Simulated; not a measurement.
Run report: AlHF4, geometry relaxation

System: AlHF4.
Method: RKS PBE-D4/def2-SVP.

Figures and captions count atoms from 1; the log counts them from 0 in places.

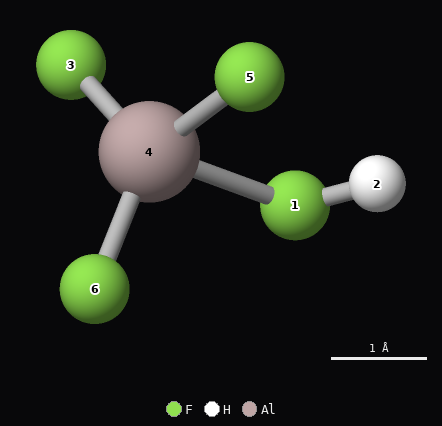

Fig. 1: The starting structure (ball-and-stick view, seen at a tilt; atoms are numbered from 1 in the order of the input). Sticks mark near contacts.

## Input
```yaml
crystal:
  periodic: [false, false, false]
  atoms:
    - {symbol: F, position_ang: [-0.007800, 0.262200, -1.306600]}
    - {symbol: H, position_ang: [0.408200, -0.436200, -1.791900]}
    - {symbol: F, position_ang: [0.685400, 1.429300, 1.123000]}
    - {symbol: Al, position_ang: [-0.116500, 0.094500, 0.632200]}
    - {symbol: F, position_ang: [0.761500, -1.300000, 0.503300]}
    - {symbol: F, position_ang: [-1.730900, -0.049700, 0.840000]}
basis:
  gaussian: {orbitals: def2-SVP}
hamiltonian: {xc: pbe, dispersion: d4}
relax: {f_tol: 0.03, max_steps: 250}
```

Run as:
```bash
dft run in.yaml --threads 4 --pin off --events-out ev --progress --plain --max-ram 9574MiB
```

## What the program printed
```
Functional definition: PBE
  name "PBE"
  cite "Perdew, Burke & Ernzerhof, Phys. Rev. Lett. 77, 3865 (1996) doi:10.1103/PhysRevLett.77.3865"
  parent pbe
  parameter kappa = 0.804
  parameter beta = 0.06672455060314922
  exchange = pbe_x(kappa = kappa, mu = beta*pi^2/3)
  correlation = pbe_c(beta = beta)
843 factors; their error is unknown
mean field evaluation 1: about -17455.7709 eV, gradient 6.6e1 eV
mean field evaluation 2: about -17437.0237 eV, gradient 1.3e2 eV
mean field evaluation 4: about -17462.2483 eV, gradient 4.4e0 eV
mean field evaluation 8: about -17462.2817 eV, gradient 2.3e-2 eV
mean field evaluation 16: about -17462.2281 eV, gradient 7.0e-5 eV
mean field -17462.22811795 eV, -641.7250470114 hartree, gradient 7.0e-5 eV, S^2 0.000000; 0 other end points of the search recorded, 0 dependent functions left out
the calculation of the forces begins
reference -17462.22815799 eV, -641.7250484826 hartree; 25, 25 occupied and 54, 54 virtual orbitals, 843 factors
relax step   1: F+E_penalty+E_count = -17462.31089765 eV  Δ(F+E_penalty+E_count) = +0.000e0 eV  max|allowed force component| = 1.093e0 eV/Å  Δτ_max = 0.0000 Å  (24 SCF iters, accepted)
these checks for a lower state are left out or cut short: starts, cluster_reference, orbital_swaps, neighbouring_geometries, increment
843 factors; their error is unknown
mean field -17462.29325865 eV, -641.7274408878 hartree, gradient 5.6e-6 eV, S^2 0.000000; 0 other end points of the search recorded, 0 dependent functions left out
the calculation of the forces begins
reference -17462.29329852 eV, -641.7274423532 hartree; 25, 25 occupied and 54, 54 virtual orbitals, 843 factors
relax step   2: F+E_penalty+E_count = -17462.37573942 eV  Δ(F+E_penalty+E_count) = -6.484e-2 eV  max|allowed force component| = 5.963e-1 eV/Å  Δτ_max = 0.0350 Å  (25 SCF iters, accepted)
these checks for a lower state are left out or cut short: starts, cluster_reference, orbital_swaps, neighbouring_geometries, increment
843 factors; their error is unknown
mean field -17462.35278062 eV, -641.7296282801 hartree, gradient 1.5e-5 eV, S^2 0.000000; 0 other end points of the search recorded, 0 dependent functions left out
the calculation of the forces begins
reference -17462.35282021 eV, -641.7296297347 hartree; 25, 25 occupied and 54, 54 virtual orbitals, 843 factors
relax step   3: F+E_penalty+E_count = -17462.43490867 eV  Δ(F+E_penalty+E_count) = -5.917e-2 eV  max|allowed force component| = 7.249e-1 eV/Å  Δτ_max = 0.1488 Å  (27 SCF iters, accepted)
these checks for a lower state are left out or cut short: starts, cluster_reference, orbital_swaps, neighbouring_geometries, increment
843 factors; their error is unknown
mean field evaluation 32: about -17462.4347 eV, gradient 8.8e-2 eV
mean field -17462.38799512 eV, -641.7309223889 hartree, gradient 7.7e-6 eV, S^2 0.000000; 0 other end points of the search recorded, 0 dependent functions left out
the calculation of the forces begins
reference -17462.38803481 eV, -641.7309238476 hartree; 25, 25 occupied and 54, 54 virtual orbitals, 843 factors
relax step   4: F+E_penalty+E_count = -17462.47001008 eV  Δ(F+E_penalty+E_count) = -3.510e-2 eV  max|allowed force component| = 6.175e-1 eV/Å  Δτ_max = 0.0952 Å  (26 SCF iters, accepted)
these checks for a lower state are left out or cut short: starts, cluster_reference, orbital_swaps, neighbouring_geometries, increment
843 factors; their error is unknown
mean field -17462.43755312 eV, -641.7327436119 hartree, gradient 8.7e-5 eV, S^2 0.000000; 0 other end points of the search recorded, 0 dependent functions left out
the calculation of the forces begins
reference -17462.43759263 eV, -641.7327450637 hartree; 25, 25 occupied and 54, 54 virtual orbitals, 843 factors
relax step   5: F+E_penalty+E_count = -17462.51958129 eV  Δ(F+E_penalty+E_count) = -4.957e-2 eV  max|allowed force component| = 4.033e-1 eV/Å  Δτ_max = 0.1956 Å  (30 SCF iters, accepted)
these checks for a lower state are left out or cut short: starts, cluster_reference, orbital_swaps, neighbouring_geometries, increment
843 factors; their error is unknown
mean field -17462.45836901 eV, -641.7335085816 hartree, gradient 1.5e-5 eV, S^2 0.000000; 0 other end points of the search recorded, 0 dependent functions left out
the calculation of the forces begins
reference -17462.45840900 eV, -641.7335100513 hartree; 25, 25 occupied and 54, 54 virtual orbitals, 843 factors
relax step   6: F+E_penalty+E_count = -17462.54030574 eV  Δ(F+E_penalty+E_count) = -2.072e-2 eV  max|allowed force component| = 2.622e-1 eV/Å  Δτ_max = 0.0967 Å  (25 SCF iters, accepted)
these checks for a lower state are left out or cut short: starts, cluster_reference, orbital_swaps, neighbouring_geometries, increment
843 factors; their error is unknown
mean field -17462.46846381 eV, -641.7338795588 hartree, gradient 1.7e-5 eV, S^2 0.000000; 0 other end points of the search recorded, 0 dependent functions left out
the calculation of the forces begins
reference -17462.46850366 eV, -641.7338810232 hartree; 25, 25 occupied and 54, 54 virtual orbitals, 843 factors
relax step   7: F+E_penalty+E_count = -17462.55049089 eV  Δ(F+E_penalty+E_count) = -1.019e-2 eV  max|allowed force component| = 9.543e-2 eV/Å  Δτ_max = 0.0235 Å  (26 SCF iters, accepted)
these checks for a lower state are left out or cut short: starts, cluster_reference, orbital_swaps, neighbouring_geometries, increment
843 factors; their error is unknown
mean field evaluation 64: about -17462.4695 eV, gradient 2.0e-5 eV
mean field -17462.46948481 eV, -641.7339170798 hartree, gradient 2.0e-5 eV, S^2 0.000000; 0 other end points of the search recorded, 0 dependent functions left out
the calculation of the forces begins
reference -17462.46952466 eV, -641.7339185444 hartree; 25, 25 occupied and 54, 54 virtual orbitals, 843 factors
relax step   8: F+E_penalty+E_count = -17462.55159728 eV  Δ(F+E_penalty+E_count) = -1.106e-3 eV  max|allowed force component| = 8.804e-2 eV/Å  Δτ_max = 0.0140 Å  (25 SCF iters, accepted)
these checks for a lower state are left out or cut short: starts, cluster_reference, orbital_swaps, neighbouring_geometries, increment
843 factors; their error is unknown
mean field -17462.47001305 eV, -641.7339364925 hartree, gradient 8.0e-6 eV, S^2 0.000000; 0 other end points of the search recorded, 0 dependent functions left out
the calculation of the forces begins
reference -17462.47005288 eV, -641.7339379562 hartree; 25, 25 occupied and 54, 54 virtual orbitals, 843 factors
relax step   9: F+E_penalty+E_count = -17462.55212049 eV  Δ(F+E_penalty+E_count) = -5.232e-4 eV  max|allowed force component| = 4.288e-2 eV/Å  Δτ_max = 0.0082 Å  (28 SCF iters, accepted)
these checks for a lower state are left out or cut short: starts, cluster_reference, orbital_swaps, neighbouring_geometries, increment
843 factors; their error is unknown
mean field -17462.47011858 eV, -641.7339403705 hartree, gradient 8.2e-6 eV, S^2 0.000000; 0 other end points of the search recorded, 0 dependent functions left out
the calculation of the forces begins
reference -17462.47015840 eV, -641.7339418339 hartree; 25, 25 occupied and 54, 54 virtual orbitals, 843 factors
relax step  10: F+E_penalty+E_count = -17462.55221579 eV  Δ(F+E_penalty+E_count) = -9.530e-5 eV  max|allowed force component| = 1.558e-2 eV/Å  Δτ_max = 0.0056 Å  (28 SCF iters, accepted)
```

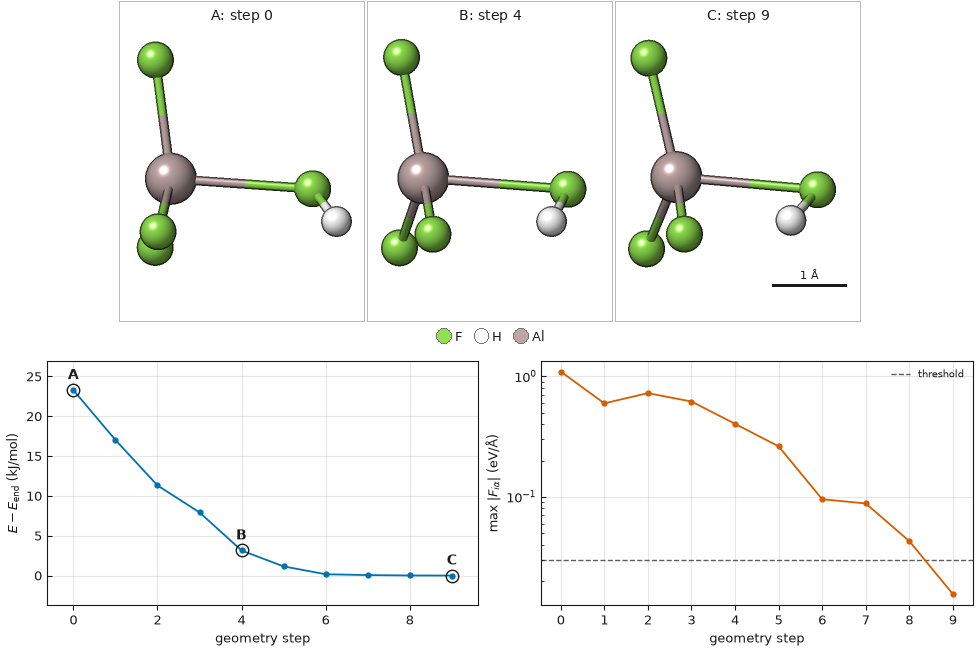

Fig. 2: Frames of the relaxation (ball-and-stick view, seen at a tilt) above the curves, on which the letters mark them (the first geometry is step 0 here and step 1 in the log).

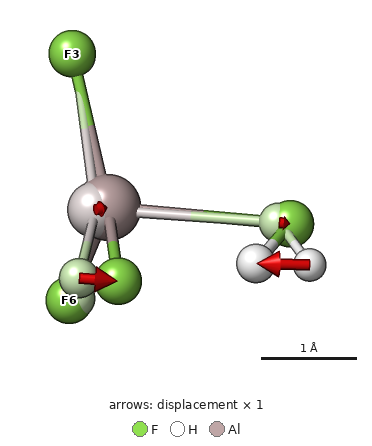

Fig. 3: Start (faint) and end (solid) with the displacements as red arrows, at true length (ball-and-stick view, seen at a tilt). The two geometries are laid on each other by the best rigid fit. The largest move after the best rigid fit is that of H2, 0.57 Å. By element the largest moves are H 0.57 Å, F 0.42 Å, Al 0.15 Å. Among the contacts that change: Al4–F5 1.653 → 1.739 Å, F1–H2 0.947 → 1.011 Å, Al4–F6 1.634 → 1.662 Å. Among the angles that change: H2–F1–Al4 118.1° → 79.1°, F1–Al4–F5 88.0° → 76.2°, F1–Al4–F6 100.9° → 107.9°. Over 9 geometry steps the energy falls by 23.3 kJ/mol. The largest force component goes from 1.1 to 0.016 eV/Å. (Atoms are counted from 1 in the order of the input.)

```
843 factors; their error is unknown
mean field -17462.47011858 eV, -641.7339403705 hartree, gradient 8.2e-6 eV, S^2 0.000000; 1 other end points of the search recorded, 0 dependent functions left out
the calculation of the forces begins
reference -17462.47015840 eV, -641.7339418339 hartree; 25, 25 occupied and 54, 54 virtual orbitals, 843 factors
Total energy: -17462.55225561 eV, -641.7369588507 hartree
Atom 0 at    -0.021906     0.276608    -1.427383 Å, force     0.007055    -0.012368     0.010589 eV/Å
Atom 1 at     0.482917    -0.580035    -1.244269 Å, force    -0.009005     0.014804    -0.006087 eV/Å
Atom 2 at     0.707641     1.439756     1.157431 Å, force    -0.000647    -0.005367    -0.001760 eV/Å
Atom 3 at    -0.160573     0.175275     0.518036 Å, force    -0.008869     0.015579    -0.005513 eV/Å
Atom 4 at     0.750645    -1.244227     0.093137 Å, force     0.006502    -0.010800     0.003700 eV/Å
Atom 5 at    -1.758825    -0.067277     0.903048 Å, force     0.004964    -0.001849    -0.000929 eV/Å
Dipole moment:     0.136809    -0.160337    -0.376071 e Å
```

## Trajectory as extended XYZ (Å, eV, eV/Å), 10 frames, from step=1 to step=10
```
6
Properties=species:S:1:pos:R:3:forces:R:3 step=1 energy=-17462.31090
F    -0.0078    0.2622   -1.3066   -0.1784   0.4165  -0.6353
H     0.4082   -0.4362   -1.7919    0.0720  -0.1521   0.3090
F     0.6854    1.4293    1.1230    0.4739   0.9925   0.3398
Al   -0.1165    0.0945    0.6322    0.2534  -0.4206  -0.1781
F     0.7615   -1.3000    0.5033    0.4724  -0.8218   0.0065
F    -1.7309   -0.0497    0.8400   -1.0932  -0.0145   0.1581
6
Properties=species:S:1:pos:R:3:forces:R:3 step=2 energy=-17462.37574
F    -0.0231    0.2835   -1.3270   -0.0855   0.2115  -0.4353
H     0.4177   -0.4373   -1.7582    0.0434  -0.0951   0.2629
F     0.6913    1.4382    1.1156    0.2489   0.5495   0.1849
Al   -0.1131    0.0874    0.6233    0.1484  -0.2519  -0.0169
F     0.7681   -1.3209    0.5043    0.2411  -0.4164  -0.0857
F    -1.7409   -0.0508    0.8420   -0.5963   0.0025   0.0901
6
Properties=species:S:1:pos:R:3:forces:R:3 step=3 energy=-17462.43491
F    -0.0519    0.3122   -1.3628    0.4846  -0.7249  -0.3223
H     0.4620   -0.4725   -1.6206   -0.4383   0.6297   0.4011
F     0.6988    1.4611    1.1047   -0.1031  -0.2203  -0.0052
Al   -0.1153    0.0836    0.6139   -0.1319   0.1957   0.0400
F     0.7724   -1.3386    0.4069   -0.0535   0.1248  -0.1392
F    -1.7660   -0.0458    0.8579    0.2422  -0.0050   0.0256
6
Properties=species:S:1:pos:R:3:forces:R:3 step=4 energy=-17462.47001
F    -0.0453    0.3061   -1.3946    0.3960  -0.6175  -0.0848
H     0.4738   -0.5072   -1.5328   -0.3451   0.5000   0.2571
F     0.6960    1.4619    1.1282   -0.1458  -0.3082  -0.0929
Al   -0.1238    0.1016    0.5906   -0.1947   0.2927   0.1456
F     0.7676   -1.3171    0.3275   -0.0535   0.1338  -0.1810
F    -1.7684   -0.0452    0.8810    0.3431  -0.0008  -0.0440
6
Properties=species:S:1:pos:R:3:forces:R:3 step=5 energy=-17462.51958
F    -0.0207    0.2789   -1.4045    0.1231  -0.2234  -0.1369
H     0.4824   -0.5749   -1.3626   -0.2420   0.4033   0.2605
F     0.6900    1.4656    1.1523   -0.0731  -0.2597  -0.0041
Al   -0.1403    0.1337    0.5797   -0.1235   0.2931  -0.3095
F     0.7597   -1.2618    0.1400    0.0625  -0.1565   0.1595
F    -1.7712   -0.0413    0.8951    0.2529  -0.0568   0.0306
6
Properties=species:S:1:pos:R:3:forces:R:3 step=6 energy=-17462.54031
F    -0.0243    0.2772   -1.4551    0.0326  -0.0518   0.2540
H     0.4821   -0.5614   -1.2669    0.0867  -0.1703  -0.1198
F     0.6953    1.4371    1.1654    0.0161  -0.0335  -0.0950
Al   -0.1535    0.1643    0.5111   -0.1279   0.1031   0.2622
F     0.7528   -1.2594    0.1289   -0.0578   0.1675  -0.2089
F    -1.7524   -0.0576    0.9166    0.0503  -0.0150  -0.0926
6
Properties=species:S:1:pos:R:3:forces:R:3 step=7 energy=-17462.55049
F    -0.0185    0.2731   -1.4365   -0.0566   0.0854   0.0371
H     0.4822   -0.5748   -1.2699    0.0574  -0.0954   0.0123
F     0.6963    1.4413    1.1641    0.0278  -0.0094  -0.0305
Al   -0.1557    0.1665    0.5226   -0.0466   0.0669   0.0386
F     0.7518   -1.2487    0.1080    0.0154  -0.0216  -0.0234
F    -1.7561   -0.0574    0.9116    0.0026  -0.0258  -0.0342
6
Properties=species:S:1:pos:R:3:forces:R:3 step=8 energy=-17462.55160
F    -0.0227    0.2775   -1.4250    0.0522  -0.0803  -0.0283
H     0.4846   -0.5809   -1.2575   -0.0584   0.0880   0.0446
F     0.7054    1.4396    1.1595    0.0057   0.0067  -0.0106
Al   -0.1604    0.1753    0.5166    0.0121  -0.0264   0.0379
F     0.7509   -1.2458    0.1010   -0.0048   0.0131  -0.0319
F    -1.7579   -0.0656    0.9054   -0.0067  -0.0011  -0.0117
6
Properties=species:S:1:pos:R:3:forces:R:3 step=9 energy=-17462.55212
F    -0.0220    0.2759   -1.4244   -0.0192   0.0409  -0.0429
H     0.4829   -0.5788   -1.2497    0.0137  -0.0280   0.0202
F     0.7070    1.4403    1.1574   -0.0049  -0.0109  -0.0082
Al   -0.1602    0.1747    0.5178    0.0021  -0.0079   0.0291
F     0.7512   -1.2457    0.0959   -0.0037   0.0061   0.0077
F    -1.7590   -0.0664    0.9031    0.0120  -0.0001  -0.0058
6
Properties=species:S:1:pos:R:3:forces:R:3 step=10 energy=-17462.55222
F    -0.0219    0.2766   -1.4274    0.0071  -0.0124   0.0106
H     0.4829   -0.5800   -1.2443   -0.0090   0.0148  -0.0061
F     0.7076    1.4398    1.1574   -0.0006  -0.0054  -0.0018
Al   -0.1606    0.1753    0.5180   -0.0089   0.0156  -0.0055
F     0.7506   -1.2442    0.0931    0.0065  -0.0108   0.0037
F    -1.7588   -0.0673    0.9030    0.0050  -0.0018  -0.0009
```

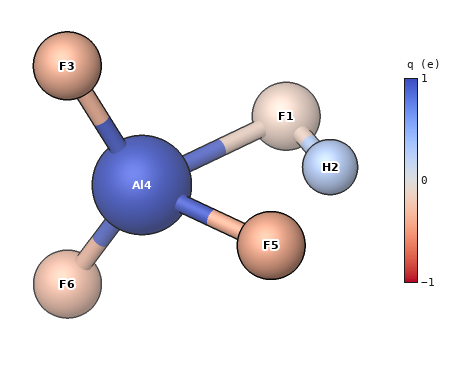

Fig. 4: Mulliken charges, as the colour of each atom (ball-and-stick view, seen at a tilt; atoms are numbered from 1 in the order of the input; Mulliken charges depend strongly on the basis). By element: F −0.38 to −0.17, H +0.29 and Al +0.95 e.

## Summary

- outcome: converged
- total energy: −17462.5523 eV
- mean-field energy: −17462.4702 eV
- dispersion energy: −0.0821 eV
- SCF solution under orbital rotations: stable
- largest force (length of the vector) at the end: 0.019 eV/Å
- dipole moment: 2.07 D
- hardware: 4 threads of Intel Xeon, 31 GiB of memory available, shared host
- wall time: 4.4 s (CPU time 15 s)
- peak memory: 0.16 GiB
